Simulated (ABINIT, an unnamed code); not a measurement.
## Converging GW for GaS (P6_3/mmc) in ABINIT

Wanted: a converged G0W0 gap of GaS (P6_3/mmc), or an estimate of the limit.

Main program and level: ABINIT 10.8.3; PBE and many-body steps on it, plane waves.

### Step 1. The starting structure

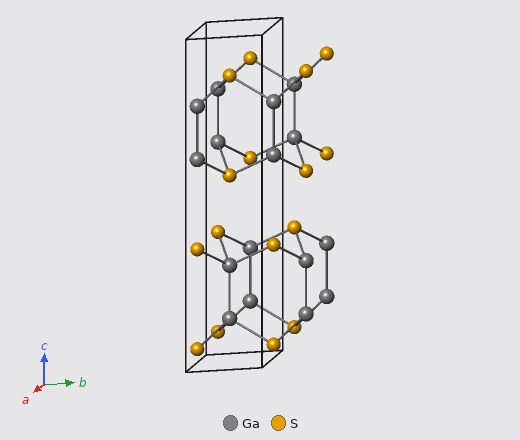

The cell as given, slightly off an axis (gallium grey, sulfur orange). 2×2×1 cells are drawn.

The cell and positions come from the Crystallography Open Database and are kept as given unless a step says otherwise.

### Step 2. Empty states on the mesh, 3×3×1 mesh, 422 bands

This step: ABINIT 10.8.3; DFT, PBE, plane waves, norm-conserving pseudopotentials.

The sums over transitions need many empty states on a uniform mesh; this step solves for them.

Contents of run.abi:

```
acell 3*1.0 Angstrom
rprim 
  3.585000000019 -0.000000000004 0.000000000000
  -1.792500000006 3.104701072586 0.000000000000
  0.000000000000 0.000000000000 15.500000000000
ntypat 2
znucl 31 16
natom 8
typat 1 1 1 1 2 2 2 2
xred 
  0.333333333333 0.666666666667 0.170000000000
  0.666666666667 0.333333333333 0.670000000000
  0.333333333333 0.666666666667 0.330000000000
  0.666666666667 0.333333333333 0.830000000000
  0.333333333333 0.666666666667 0.600000000000
  0.666666666667 0.333333333333 0.100000000000
  0.333333333333 0.666666666667 0.900000000000
  0.666666666667 0.333333333333 0.400000000000
pp_dirpath "pseudos"
pseudos "Ga.upf, S.upf"
ecut 45
ngkpt 3 3 1
nshiftk 1
shiftk 0 0 0
kptopt 1
chksymbreak 0
iscf -2
irdden 1
istwfk *1
nband 422
nbdbuf 38
tolwfr 1e-09
nstep 60
prtvol 0
indata_prefix "in"
outdata_prefix "out"
tmpdata_prefix "tmp"
```

Launch:

```
$ OMP_NUM_THREADS=2 mpirun -n 3 abinit run.abi > log
```

Numbers of over 12 decimals in the logs are rounded to 6 here.

Output:

```text
.Version 10.8.3 of ABINIT. v10.8.2 released Aug 2026.

 Symmetries : space group P6_3/m m c (#194); Bravais hP (primitive hexag.)
[... echo of the input left out ...]
== DATASET  1 ==================================================================
-   mpi_nproc: 3, omp_nthreads: 2 (-1 if OMP is not activated)

--- !DatasetInfo
iteration_state: {dtset: 1, }
dimensions: {natom: 8, nkpt: 3, mband: 422, nsppol: 1, nspinor: 1, nspden: 1, mpw: 16842, }
cutoff_energies: {ecut:  45.0, pawecutdg:  -1.0, }
[...]
3.28519    3.29170    3.32116    3.33800    3.33800    3.35007    3.35007    3.36910
   3.36910    3.37271    3.40890    3.41967    3.43610    3.44331    3.45932    3.45956
   3.46105    3.47237    3.47584    3.48937    3.49735    3.51707
 prteigrs : prtvol=0 or 1, do not print more k-points.

== END DATASET(S) ==============================================================
================================================================================

 -outvars: echo values of variables after computation  --------
            nband         422
             nkpt           3
          spgroup         194
 [... the other variables as echoed above ...]

 Calculation completed.
```

Elapsed: 6.3 min, on 3 MPI ranks of Intel Xeon 6975P-C (Granite Rapids), shared host; peak memory 0.77 GiB; 30 min of CPU time.

Numbers from this step:

* gap: 1.644 eV
* k of the valence top: 0, 0, 0
* k of the conduction bottom: 0, 0, 0
* least direct gap: 1.644 eV
* k points computed: 3
* lowest point of the top converged band, above the valence top: 81.1659 eV

On this mesh the gap is 1.644 eV.

The density comes from a self-consistent run that is not shown.

### Step 3. Screening, 3×3×1 mesh, 95 bands, screening to 76.2 eV

The RPA dielectric matrix is built and inverted for each q.

This step: RPA screening on PBE, plane waves, norm-conserving pseudopotentials.

Edit run.abi of step 2 so:

```diff
@@ -26,10 +26,11 @@
 chksymbreak 0
-iscf -2
-irdden 1
 istwfk *1
-nband 422
-nbdbuf 38
-tolwfr 1e-09
-nstep 60
-prtvol 0
+occopt 1
+irdwfk 1
+optdriver 3
+nband 95
+ecuteps 2.8
+inclvkb 2
+awtr 1
+symchi 1
 indata_prefix "in"
```

Launch:

```
$ OMP_NUM_THREADS=1 mpirun -n 8 abinit run.abi > log
```

Output:

```text
.Version 10.8.3 of ABINIT. v10.8.2 released Aug 2026.

 Symmetries : space group P6_3/m m c (#194); Bravais hP (primitive hexag.)
[... echo of the input left out ...]
== DATASET  1 ==================================================================
-   mpi_nproc: 8, omp_nthreads: 1 (-1 if OMP is not activated)

--- !DatasetInfo
iteration_state: {dtset: 1, }
dimensions: {natom: 8, nkpt: 3, mband: 95, nsppol: 1, nspinor: 1, nspden: 1, mpw: 16842, }
cutoff_energies: {ecut:  45.0, pawecutdg:  -1.0, }
electrons: {nelect:   1.08000000E+02, charge:   0.00000000E+00, occopt:   1.00000000E+00, tsmear:   1.00000000E-02, }

 SCREENING: Calculation of the susceptibility and dielectric matrices

 Based on a program developped by R.W. Godby, V. Olevano, G. Onida, and L. Reining.
 Incorporated in ABINIT by V. Olevano, G.-M. Rignanese, and M. Torrent.
.Using double precision arithmetic ; gwpc =  8

[... cell and pseudopotentials left out ...]
--------------------------------------------------------------------------------

 ==== K-mesh for the wavefunctions ====
 Number of points in the irreducible wedge :     3
[... list of points left out ...]
 Together with 24 symmetry operations and time-reversal symmetry
 yields     9 points in the full Brillouin Zone.

 ==== Q-mesh for the screening function ====
 Number of points in the irreducible wedge :     3
[... list of points left out ...]
 Together with 24 symmetry operations and time-reversal symmetry
 yields     9 points in the full Brillouin Zone.

 setmesh: FFT mesh size selected  =    24x   24x  120
          total number of points  =        69120

 vcoul_init : cutoff-mode = AUXILIARY_FUNCTION
 q-points for optical limit:   1
     1)      0.000010    0.000020    0.000030

- screening: taking advantage of time-reversal symmetry
- Maximum band index for partially occupied states nbvw = 54
- Remaining bands to be divided among processors   nbcw = 41
- Number of bands treated by each node ~5

 Number of electrons calculated from density =  108.0000; Expected =  108.0000
 average of density, n =  0.092766
 r_s =    1.3704
 omega_plasma =   29.3798 [eV]

 calculating chi0 at frequencies [eV] :
  1    0.000000E+00    0.000000E+00
  2    0.000000E+00    2.937980E+01

--------------------------------------------------------------------------------
  q-point number  1        q = ( 0.000000, 0.000000, 0.000000) [r.l.u.]
--------------------------------------------------------------------------------
[... chi0 elements left out ...]
 For q-point:  0.000010 0.000020 0.000030
  dielectric constant =   9.5928
  dielectric constant without local fields =  11.0028

  Average fulfillment of the sum rule on Im[epsilon] for q-point    1 :     26.05  [%]
[... wings left out ...]
  q-point number  2        q = ( 0.333333, 0.000000, 0.000000) [r.l.u.]
--------------------------------------------------------------------------------
[... chi0 elements left out ...]
  Average fulfillment of the sum rule on Im[epsilon] for q-point    2 :     21.93  [%]

 [... 1 further q-points ...]
```

Wall time 33 s (8 MPI ranks); peak memory 3.9 GiB; 4.3 min of CPU time.

This step gave:

```yaml
eps_infinity_with_local_fields_on_this_mesh_along_the_program_s_q_direction: 9.593
the_same_without_local_fields: 11.00
plasma_frequency: 29.38 eV
plane_waves_in_the_screening_matrix: 269
```

Local fields lower ε∞ by 13 %. On a Γ-centred mesh this coarse the value itself is usually too large, while a short band sum pulls it down.

### Step 4. 95 bands, 76.2 eV

The self-energy is evaluated for the states that the input lists, and the levels follow from it, in one-shot runs by the linearised quasiparticle equation.

This step: G0W0 on PBE, plane waves, norm-conserving pseudopotentials.

Edit run.abi of step 3 so:

```diff
@@ -29,8 +29,15 @@
 irdwfk 1
-optdriver 3
+optdriver 4
 nband 95
+gwcalctyp 0
+ecutsigx 45
+symsigma 1
+nkptgw 1
+kptgw 
+  0.0000000000 0.0000000000 0.0000000000
+bdgw 
+  52 56
 ecuteps 2.8
-inclvkb 2
-awtr 1
-symchi 1
+irdscr 1
+ppmodel 1
 indata_prefix "in"
```

Output:

```text
.Version 10.8.3 of ABINIT. v10.8.2 released Aug 2026.

 Symmetries : space group P6_3/m m c (#194); Bravais hP (primitive hexag.)
[... echo of the input left out ...]
== DATASET  1 ==================================================================
-   mpi_nproc: 8, omp_nthreads: 1 (-1 if OMP is not activated)

--- !DatasetInfo
iteration_state: {dtset: 1, }
dimensions: {natom: 8, nkpt: 3, mband: 95, nsppol: 1, nspinor: 1, nspden: 1, mpw: 16842, }
cutoff_energies: {ecut:  45.0, pawecutdg:  -1.0, }
electrons: {nelect:   1.08000000E+02, charge:   0.00000000E+00, occopt:   1.00000000E+00, tsmear:   1.00000000E-02, }

 SIGMA: Calculation of the GW corrections

 Based on a program developped by R.W. Godby, V. Olevano, G. Onida, and L. Reining.
 Incorporated in ABINIT by V. Olevano, G.-M. Rignanese, and M. Torrent.
.Using double precision arithmetic ; gwpc =  8

[... cell and pseudopotentials left out ...]
--------------------------------------------------------------------------------

 ==== K-mesh for the wavefunctions ====
 Number of points in the irreducible wedge :     3
[... list of points left out ...]
 Together with 24 symmetry operations and time-reversal symmetry
 yields     9 points in the full Brillouin Zone.

 ==== Q-mesh for screening function ====
 Number of points in the irreducible wedge :     3
[... list of points left out ...]
 Together with 24 symmetry operations and time-reversal symmetry
 yields     9 points in the full Brillouin Zone.

 vcoul_init : cutoff-mode = AUXILIARY_FUNCTION
 q-points for optical limit:   1
     1)      0.000010    0.000020    0.000030
 setmesh: FFT mesh size selected  =    36x   36x  180
          total number of points  =       233280

 Number of electrons calculated from density =  108.0000; Expected =  108.0000
 average of density, n =  0.092766
 r_s =    1.3704
 omega_plasma =   29.3798 [eV]

 === KS Band Gaps ===
  >>>> For spin  1
   Minimum direct gap =   1.6435 [eV], located at k-point      :   0.0000  0.0000  0.0000
   Fundamental gap    =   1.6435 [eV], Top of valence bands at :   0.0000  0.0000  0.0000
                                       Bottom of conduction at :   0.0000  0.0000  0.0000
 SIGMA fundamental parameters:
 PLASMON POLE MODEL  1
 number of plane-waves for SigmaX                16751
 number of plane-waves for SigmaC and W            269
 number of plane-waves for wavefunctions         16751
 number of bands                                    95
 number of independent spin polarizations            1
 number of spinorial components                      1
 number of k-points in IBZ                           3
 number of q-points in IBZ                           3
 number of symmetry operations                      24
 number of k-points in BZ                            9
 number of q-points in BZ                            9
 number of frequencies for dSigma/dE                 9
 frequency step for dSigma/dE [eV]                0.25
 number of omega for Sigma on real axis              0
 max omega for Sigma on real axis  [eV]           0.00
 zcut for avoiding poles [eV]                     0.10

 EPSILON^-1 parameters (SCR file):
 dimension of the eps^-1 matrix on file            269
 dimension of the eps^-1 matrix used               269
 number of plane-waves for wavefunctions         16751
 number of bands                                    95
 number of q-points in IBZ                           3
 number of frequencies                               2
 number of real frequencies                          1
 number of imag frequencies                          1

 matrix elements of self-energy operator (all in [eV])

 Perturbative Calculation

--- !SelfEnergy_ee
iteration_state: {dtset: 1, }
kpoint     : [   0.000,    0.000,    0.000, ]
spin       : 1
KS_gap     :    1.644
QP_gap     :    2.847
Delta_QP_KS:    1.203
data: !SigmaeeData |
     Band     E0 <VxcDFT>   SigX SigC(E0)      Z dSigC/dE  Sig(E)    E-E0       E
       52   3.102 -14.314 -17.624   3.332   0.780  -0.281 -14.297   0.017   3.119
       53   3.102 -14.314 -17.624   3.332   0.780  -0.281 -14.297   0.017   3.119
       54   4.527 -13.446 -15.736   2.421   0.789  -0.268 -13.343   0.103   4.630
       55   6.170 -12.608  -8.033  -2.953   0.806  -0.241 -11.301   1.307   7.477
       56   6.872 -12.992  -8.247  -2.942   0.802  -0.247 -11.546   1.446   8.317

== END DATASET(S) ==============================================================
================================================================================

 -outvars: echo values of variables after computation  --------
           etotal      0.0000000000E+00
            nband          95
             nkpt           3
          spgroup         194
 [... the other variables as echoed above ...]

 Calculation completed.
```

Elapsed: 6.1 s, on 8 MPI ranks; peak memory 0.88 GiB.

Numbers from this step:

| Property | Result |
| --- | --- |
| G0W0 gap on the points computed | 2.847 eV |
| starting gap on the mesh | 1.644 eV |
| k of the valence top | 0, 0, 0 |
| k of the conduction bottom | 0, 0, 0 |
| Z at the valence top | 0.789 |
| Z at the conduction bottom | 0.806 |
| least direct G0W0 gap on the computed points | 2.847 eV |

The gap on the mesh goes from 1.64 eV to 2.85 eV, a correction of +1.20 eV.

### Step 5. Screening, 3×3×1 mesh, 188 bands, screening to 141.5 eV

This step: RPA screening on PBE, plane waves, norm-conserving pseudopotentials.

Edit run.abi of step 4 so:

```diff
@@ -29,15 +29,8 @@
 irdwfk 1
-optdriver 4
-nband 95
-gwcalctyp 0
-ecutsigx 45
-symsigma 1
-nkptgw 1
-kptgw 
-  0.0000000000 0.0000000000 0.0000000000
-bdgw 
-  52 56
-ecuteps 2.8
-irdscr 1
-ppmodel 1
+optdriver 3
+nband 188
+ecuteps 5.2
+inclvkb 2
+awtr 1
+symchi 1
 indata_prefix "in"
```

Output:

```text
.Version 10.8.3 of ABINIT. v10.8.2 released Aug 2026.

 Symmetries : space group P6_3/m m c (#194); Bravais hP (primitive hexag.)
[... echo of the input left out ...]
== DATASET  1 ==================================================================
-   mpi_nproc: 8, omp_nthreads: 1 (-1 if OMP is not activated)

--- !DatasetInfo
iteration_state: {dtset: 1, }
dimensions: {natom: 8, nkpt: 3, mband: 188, nsppol: 1, nspinor: 1, nspden: 1, mpw: 16842, }
cutoff_energies: {ecut:  45.0, pawecutdg:  -1.0, }
electrons: {nelect:   1.08000000E+02, charge:   0.00000000E+00, occopt:   1.00000000E+00, tsmear:   1.00000000E-02, }

 SCREENING: Calculation of the susceptibility and dielectric matrices

 Based on a program developped by R.W. Godby, V. Olevano, G. Onida, and L. Reining.
 Incorporated in ABINIT by V. Olevano, G.-M. Rignanese, and M. Torrent.
.Using double precision arithmetic ; gwpc =  8

[... cell and pseudopotentials left out ...]
--------------------------------------------------------------------------------

 ==== K-mesh for the wavefunctions ====
 Number of points in the irreducible wedge :     3
[... list of points left out ...]
 Together with 24 symmetry operations and time-reversal symmetry
 yields     9 points in the full Brillouin Zone.

 ==== Q-mesh for the screening function ====
 Number of points in the irreducible wedge :     3
[... list of points left out ...]
 Together with 24 symmetry operations and time-reversal symmetry
 yields     9 points in the full Brillouin Zone.

 setmesh: FFT mesh size selected  =    24x   24x  120
          total number of points  =        69120

 vcoul_init : cutoff-mode = AUXILIARY_FUNCTION
 q-points for optical limit:   1
     1)      0.000010    0.000020    0.000030

- screening: taking advantage of time-reversal symmetry
- Maximum band index for partially occupied states nbvw = 54
- Remaining bands to be divided among processors   nbcw = 134
- Number of bands treated by each node ~16

 Number of electrons calculated from density =  108.0000; Expected =  108.0000
 average of density, n =  0.092766
 r_s =    1.3704
 omega_plasma =   29.3798 [eV]

 calculating chi0 at frequencies [eV] :
  1    0.000000E+00    0.000000E+00
  2    0.000000E+00    2.937980E+01

--------------------------------------------------------------------------------
  q-point number  1        q = ( 0.000000, 0.000000, 0.000000) [r.l.u.]
--------------------------------------------------------------------------------
[... chi0 elements left out ...]
 For q-point:  0.000010 0.000020 0.000030
  dielectric constant =   9.6096
  dielectric constant without local fields =  11.0389

  Average fulfillment of the sum rule on Im[epsilon] for q-point    1 :     35.18  [%]
[... wings left out ...]
  q-point number  2        q = ( 0.333333, 0.000000, 0.000000) [r.l.u.]
--------------------------------------------------------------------------------
[... chi0 elements left out ...]
  Average fulfillment of the sum rule on Im[epsilon] for q-point    2 :     33.05  [%]

 [... 1 further q-points ...]
```

It took 94 s on 8 MPI ranks; peak memory 4.3 GiB.

This step gave:

```yaml
eps_infinity_with_local_fields_on_this_mesh_along_the_program_s_q_direction: 9.610
the_same_without_local_fields: 11.04
plasma_frequency: 29.38 eV
plane_waves_in_the_screening_matrix: 691
```

(Continued in part 2 of 2.)

[Paths, hosts, dates, memory and timing lines, banners, echoed tables and standing remarks are left out of the program output.]

[Logs are printed without paths, hosts, clocks, repeated set-up lines and the standing remarks that a program may print on its own settings, such as how far it seeks lower states.]

[Runs of the session that timed out or met a known fault of the program may be left out.]

[Hosts, paths, dates, database ids (printed as entryN), source tags and the programs' standing remarks are cut or masked in the printed files.]

[G0W0 gaps are taken among the corrected bands and points alone; a level outside them can change the order at an edge.]

[Where the unnamed code stands beside ABINIT at settings called matched, ABINIT's density can come from a denser mesh and the files from another edition; pairs whose starting gaps differed by over 0.03 eV were left out, so agreement reads better than it is.]
